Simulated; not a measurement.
**Molecular dynamics, with input and output: CH₅FMoN₂O (part 1 of 2)**

System: CH₅FMoN₂O, SMILES C[O][Mo](=[NH])(=[NH])[F].
Method: RKS r2SCAN-d4/def2-SVP.

The geometry comes from this level: PBE0-D4/def2-TZVP. Figures and captions count atoms from 1; the log counts them from 0 in places.

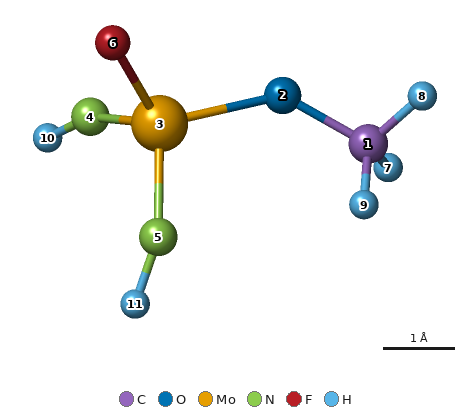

Figure 1. The structure as given in the input (ball-and-stick view, seen at a tilt; atoms are numbered from 1 in the order of the input). Sticks mark near contacts. Bond lengths as drawn: C–H 1.09 Å, C–O 1.40 Å, F–Mo 1.87 Å, H–N 1.01 Å, Mo–N 1.72 Å and Mo–O 1.86 Å.

### Input
```yaml
crystal:
  periodic: [false, false, false]
  atoms:
    - {symbol: C, position_ang: [0.600597, -1.873615, 0.214735]}
    - {symbol: O, position_ang: [0.977593, -0.528355, 0.081770]}
    - {symbol: Mo, position_ang: [0.081906, 1.098126, 0.191955]}
    - {symbol: N, position_ang: [0.236201, 1.913582, -1.314105]}
    - {symbol: N, position_ang: [-1.581763, 0.756666, 0.493370]}
    - {symbol: F, position_ang: [0.739695, 2.187101, 1.558947]}
    - {symbol: H, position_ang: [0.558870, -2.344292, -0.772132]}
    - {symbol: H, position_ang: [1.351953, -2.390464, 0.817897]}
    - {symbol: H, position_ang: [-0.375437, -1.968315, 0.700480]}
    - {symbol: H, position_ang: [-0.036515, 2.336192, -2.189122]}
    - {symbol: H, position_ang: [-2.553090, 0.813353, 0.216195]}
basis:
  gaussian: {orbitals: def2-SVP}
hamiltonian: {xc: {name: r2SCAN}, dispersion: d4}
md: {timestep: 2 fs, n_steps: 50, ensemble: nve, temperature: 1000, initial_velocities: maxwell_boltzmann, seed: 729}
```

Run on 4 threads of Arm Neoverse V1, 23 GiB of memory available, shared host.

Launch command:
```bash
dft run in.yaml --threads 4 --pin off --events-out ev --progress --plain --max-ram 11315MiB
```

### Log
```
Functional definition: r2SCAN
  name "r2SCAN"
  cite "Furness, Kaplan, Ning, Perdew & Sun, J. Phys. Chem. Lett. 11, 8208 (2020) doi:10.1021/acs.jpclett.0c02405"
  cite "Furness, Kaplan, Ning, Perdew & Sun, J. Phys. Chem. Lett. 11, 9248 (2020) doi:10.1021/acs.jpclett.0c03077"
  parent r2scan
  parameter k0 = 0.174
  parameter k1 = 0.065
  parameter a1 = 4.9479
  exchange = r2scan_x(k0 = k0, k1 = k1, a1 = a1)
  correlation = r2scan_c
1386 factors; their error is unknown
mean field evaluation 1: about -10689.5408 eV, gradient 1.1e2 eV
mean field evaluation 2: about -10494.9159 eV, gradient 2.8e2 eV
mean field evaluation 4: about -10710.0534 eV, gradient 2.3e1 eV
mean field evaluation 8: about -10711.1121 eV, gradient 1.4e0 eV
mean field evaluation 16: about -10711.0676 eV, gradient 3.8e-3 eV
mean field -10711.06763964 eV, -393.6244755343 hartree, gradient 2.4e-5 eV, S^2 0.000000; 0 other end points of the search recorded, 0 dependent functions left out
the calculation of the forces begins
reference -10711.06766457 eV, -393.6244764506 hartree; 28, 28 occupied and 98, 98 virtual orbitals, 1386 factors
md step     0: t =     0.00 fs  T =  1000.0 K  F+E_penalty+E_count = -10711.13576997 eV  E_kin = 1.163340 eV  conserved = -10709.97242998 eV  (34 SCF iters)
these checks for a lower state are left out or cut short: starts, cluster_reference, orbital_swaps, neighbouring_geometries, increment
1386 factors; their error is unknown
mean field -10710.57218776 eV, -393.6062680138 hartree, gradient 1.9e-5 eV, S^2 0.000000; 0 other end points of the search recorded, 0 dependent functions left out
the calculation of the forces begins
reference -10710.57221273 eV, -393.6062689311 hartree; 28, 28 occupied and 98, 98 virtual orbitals, 1386 factors
md step     1: t =     2.00 fs  T =   761.2 K  F+E_penalty+E_count = -10710.64033610 eV  E_kin = 0.885555 eV  conserved = -10709.75478111 eV  (35 SCF iters, 11 dispersion substeps)
[... from here on the SCF iterations and repeated set-up lines of each step are left out, up to the last step ...]
md step     2: t =     4.00 fs  T =   826.9 K  F+E_penalty+E_count = -10710.83889519 eV  E_kin = 0.961939 eV  conserved = -10709.87695653 eV  (35 SCF iters, 11 dispersion substeps)
md step     3: t =     6.00 fs  T =   604.8 K  F+E_penalty+E_count = -10710.52056759 eV  E_kin = 0.703643 eV  conserved = -10709.81692432 eV  (36 SCF iters, 11 dispersion substeps)
md step     4: t =     8.00 fs  T =   657.3 K  F+E_penalty+E_count = -10710.64436131 eV  E_kin = 0.764636 eV  conserved = -10709.87972516 eV  (37 SCF iters, 11 dispersion substeps)
md step     5: t =    10.00 fs  T =   654.0 K  F+E_penalty+E_count = -10710.57709488 eV  E_kin = 0.760850 eV  conserved = -10709.81624464 eV  (36 SCF iters, 11 dispersion substeps)
md step     6: t =    12.00 fs  T =   612.7 K  F+E_penalty+E_count = -10710.55028555 eV  E_kin = 0.712816 eV  conserved = -10709.83746936 eV  (36 SCF iters, 11 dispersion substeps)
md step     7: t =    14.00 fs  T =   594.1 K  F+E_penalty+E_count = -10710.58554484 eV  E_kin = 0.691169 eV  conserved = -10709.89437542 eV  (37 SCF iters, 11 dispersion substeps)
md step     8: t =    16.00 fs  T =   522.3 K  F+E_penalty+E_count = -10710.42930675 eV  E_kin = 0.607593 eV  conserved = -10709.82171397 eV  (37 SCF iters, 11 dispersion substeps)
md step     9: t =    18.00 fs  T =   449.9 K  F+E_penalty+E_count = -10710.34156127 eV  E_kin = 0.523362 eV  conserved = -10709.81819972 eV  (37 SCF iters, 11 dispersion substeps)
md step    10: t =    20.00 fs  T =   453.1 K  F+E_penalty+E_count = -10710.40778050 eV  E_kin = 0.527147 eV  conserved = -10709.88063373 eV  (36 SCF iters, 11 dispersion substeps)
md step    11: t =    22.00 fs  T =   424.0 K  F+E_penalty+E_count = -10710.33682025 eV  E_kin = 0.493312 eV  conserved = -10709.84350844 eV  (35 SCF iters, 11 dispersion substeps)
md step    12: t =    24.00 fs  T =   418.2 K  F+E_penalty+E_count = -10710.29034853 eV  E_kin = 0.486474 eV  conserved = -10709.80387480 eV  (36 SCF iters, 11 dispersion substeps)
md step    13: t =    26.00 fs  T =   531.6 K  F+E_penalty+E_count = -10710.53057984 eV  E_kin = 0.618398 eV  conserved = -10709.91218177 eV  (35 SCF iters, 11 dispersion substeps)
md step    14: t =    28.00 fs  T =   386.8 K  F+E_penalty+E_count = -10710.24146989 eV  E_kin = 0.449987 eV  conserved = -10709.79148330 eV  (35 SCF iters, 11 dispersion substeps)
md step    15: t =    30.00 fs  T =   578.4 K  F+E_penalty+E_count = -10710.55590842 eV  E_kin = 0.672825 eV  conserved = -10709.88308316 eV  (36 SCF iters, 11 dispersion substeps)
md step    16: t =    32.00 fs  T =   343.3 K  F+E_penalty+E_count = -10710.15643715 eV  E_kin = 0.399418 eV  conserved = -10709.75701888 eV  (36 SCF iters, 11 dispersion substeps)
md step    17: t =    34.00 fs  T =   441.7 K  F+E_penalty+E_count = -10710.47061429 eV  E_kin = 0.513800 eV  conserved = -10709.95681422 eV  (37 SCF iters, 11 dispersion substeps)
md step    18: t =    36.00 fs  T =   245.5 K  F+E_penalty+E_count = -10710.05411996 eV  E_kin = 0.285556 eV  conserved = -10709.76856426 eV  (36 SCF iters, 11 dispersion substeps)
md step    19: t =    38.00 fs  T =   316.4 K  F+E_penalty+E_count = -10710.21597799 eV  E_kin = 0.368091 eV  conserved = -10709.84788685 eV  (36 SCF iters, 11 dispersion substeps)
md step    20: t =    40.00 fs  T =   313.2 K  F+E_penalty+E_count = -10710.18471926 eV  E_kin = 0.364337 eV  conserved = -10709.82038194 eV  (35 SCF iters, 11 dispersion substeps)
md step    21: t =    42.00 fs  T =   455.2 K  F+E_penalty+E_count = -10710.44614817 eV  E_kin = 0.529518 eV  conserved = -10709.91662971 eV  (36 SCF iters, 11 dispersion substeps)
md step    22: t =    44.00 fs  T =   409.4 K  F+E_penalty+E_count = -10710.26693217 eV  E_kin = 0.476226 eV  conserved = -10709.79070580 eV  (36 SCF iters, 11 dispersion substeps)
md step    23: t =    46.00 fs  T =   550.6 K  F+E_penalty+E_count = -10710.55286405 eV  E_kin = 0.640550 eV  conserved = -10709.91231385 eV  (35 SCF iters, 11 dispersion substeps)
md step    24: t =    48.00 fs  T =   372.1 K  F+E_penalty+E_count = -10710.28534059 eV  E_kin = 0.432898 eV  conserved = -10709.85244236 eV  (36 SCF iters, 11 dispersion substeps)
md step    25: t =    50.00 fs  T =   489.6 K  F+E_penalty+E_count = -10710.43816927 eV  E_kin = 0.569622 eV  conserved = -10709.86854688 eV  (36 SCF iters, 11 dispersion substeps)
md step    26: t =    52.00 fs  T =   515.9 K  F+E_penalty+E_count = -10710.47525987 eV  E_kin = 0.600113 eV  conserved = -10709.87514725 eV  (37 SCF iters, 11 dispersion substeps)
md step    27: t =    54.00 fs  T =   554.2 K  F+E_penalty+E_count = -10710.52397687 eV  E_kin = 0.644697 eV  conserved = -10709.87928000 eV  (36 SCF iters, 11 dispersion substeps)
md step    28: t =    56.00 fs  T =   707.2 K  F+E_penalty+E_count = -10710.74137196 eV  E_kin = 0.822686 eV  conserved = -10709.91868608 eV  (36 SCF iters, 11 dispersion substeps)
md step    29: t =    58.00 fs  T =   534.7 K  F+E_penalty+E_count = -10710.40337563 eV  E_kin = 0.621993 eV  conserved = -10709.78138313 eV  (37 SCF iters, 11 dispersion substeps)
md step    30: t =    60.00 fs  T =   671.0 K  F+E_penalty+E_count = -10710.68403104 eV  E_kin = 0.780631 eV  conserved = -10709.90340011 eV  (37 SCF iters, 11 dispersion substeps)
md step    31: t =    62.00 fs  T =   521.6 K  F+E_penalty+E_count = -10710.40002574 eV  E_kin = 0.606805 eV  conserved = -10709.79322040 eV  (36 SCF iters, 11 dispersion substeps)
md step    32: t =    64.00 fs  T =   586.0 K  F+E_penalty+E_count = -10710.49521124 eV  E_kin = 0.681664 eV  conserved = -10709.81354690 eV  (36 SCF iters, 11 dispersion substeps)
md step    33: t =    66.00 fs  T =   548.1 K  F+E_penalty+E_count = -10710.38419273 eV  E_kin = 0.637682 eV  conserved = -10709.74651046 eV  (36 SCF iters, 11 dispersion substeps)
md step    34: t =    68.00 fs  T =   677.4 K  F+E_penalty+E_count = -10710.64421388 eV  E_kin = 0.788053 eV  conserved = -10709.85616057 eV  (35 SCF iters, 11 dispersion substeps)
md step    35: t =    70.00 fs  T =   557.1 K  F+E_penalty+E_count = -10710.37624224 eV  E_kin = 0.648150 eV  conserved = -10709.72809263 eV  (36 SCF iters, 11 dispersion substeps)
md step    36: t =    72.00 fs  T =   764.1 K  F+E_penalty+E_count = -10710.80568505 eV  E_kin = 0.888865 eV  conserved = -10709.91681958 eV  (35 SCF iters, 11 dispersion substeps)
md step    37: t =    74.00 fs  T =   518.9 K  F+E_penalty+E_count = -10710.32938242 eV  E_kin = 0.603648 eV  conserved = -10709.72573464 eV  (36 SCF iters, 11 dispersion substeps)
md step    38: t =    76.00 fs  T =   701.0 K  F+E_penalty+E_count = -10710.73825708 eV  E_kin = 0.815454 eV  conserved = -10709.92280266 eV  (35 SCF iters, 11 dispersion substeps)
md step    39: t =    78.00 fs  T =   498.4 K  F+E_penalty+E_count = -10710.39997577 eV  E_kin = 0.579804 eV  conserved = -10709.82017166 eV  (35 SCF iters, 11 dispersion substeps)
md step    40: t =    80.00 fs  T =   571.8 K  F+E_penalty+E_count = -10710.56286801 eV  E_kin = 0.665199 eV  conserved = -10709.89766914 eV  (37 SCF iters, 11 dispersion substeps)
md step    41: t =    82.00 fs  T =   606.1 K  F+E_penalty+E_count = -10710.59072963 eV  E_kin = 0.705124 eV  conserved = -10709.88560586 eV  (37 SCF iters, 11 dispersion substeps)
md step    42: t =    84.00 fs  T =   562.4 K  F+E_penalty+E_count = -10710.51343445 eV  E_kin = 0.654246 eV  conserved = -10709.85918847 eV  (36 SCF iters, 11 dispersion substeps)
md step    43: t =    86.00 fs  T =   655.1 K  F+E_penalty+E_count = -10710.70854479 eV  E_kin = 0.762066 eV  conserved = -10709.94647896 eV  (36 SCF iters, 11 dispersion substeps)
md step    44: t =    88.00 fs  T =   522.5 K  F+E_penalty+E_count = -10710.42858178 eV  E_kin = 0.607865 eV  conserved = -10709.82071705 eV  (36 SCF iters, 11 dispersion substeps)
md step    45: t =    90.00 fs  T =   562.7 K  F+E_penalty+E_count = -10710.54176603 eV  E_kin = 0.654646 eV  conserved = -10709.88712038 eV  (36 SCF iters, 11 dispersion substeps)
md step    46: t =    92.00 fs  T =   483.2 K  F+E_penalty+E_count = -10710.38975625 eV  E_kin = 0.562148 eV  conserved = -10709.82760853 eV  (36 SCF iters, 11 dispersion substeps)
md step    47: t =    94.00 fs  T =   505.6 K  F+E_penalty+E_count = -10710.44457841 eV  E_kin = 0.588192 eV  conserved = -10709.85638611 eV  (35 SCF iters, 11 dispersion substeps)
md step    48: t =    96.00 fs  T =   427.0 K  F+E_penalty+E_count = -10710.28060137 eV  E_kin = 0.496792 eV  conserved = -10709.78380941 eV  (36 SCF iters, 11 dispersion substeps)
md step    49: t =    98.00 fs  T =   575.1 K  F+E_penalty+E_count = -10710.57014553 eV  E_kin = 0.669067 eV  conserved = -10709.90107896 eV  (35 SCF iters, 11 dispersion substeps)
these checks for a lower state are left out or cut short: starts, cluster_reference, orbital_swaps, neighbouring_geometries, increment
1386 factors; their error is unknown
mean field evaluation 416: about -10710.2188 eV, gradient 1.2e-1 eV
mean field -10710.16659126 eV, -393.5913626173 hartree, gradient 2.1e-5 eV, S^2 0.000000; 0 other end points of the search recorded, 0 dependent functions left out
the calculation of the forces begins
reference -10710.16661631 eV, -393.5913635377 hartree; 28, 28 occupied and 98, 98 virtual orbitals, 1386 factors
1386 factors; their error is unknown
mean field evaluation 448: about -10710.1666 eV, gradient 1.4e-5 eV
mean field -10710.16659126 eV, -393.5913626173 hartree, gradient 3.0e-5 eV, S^2 0.000000; 1 other end points of the search recorded, 0 dependent functions left out
the calculation of the forces begins
reference -10710.16661631 eV, -393.5913635377 hartree; 28, 28 occupied and 98, 98 virtual orbitals, 1386 factors
md step    50: t =   100.00 fs  T =   403.5 K  F+E_penalty+E_count = -10710.23489416 eV  E_kin = 0.469388 eV  conserved = -10709.76550648 eV  (37 SCF iters, 11 dispersion substeps)
```

Run time: the run behind this (11 atoms in its input) took 2.9 min on 4 threads of Arm Neoverse V1. The machine was shared with other jobs. The program was a development build.
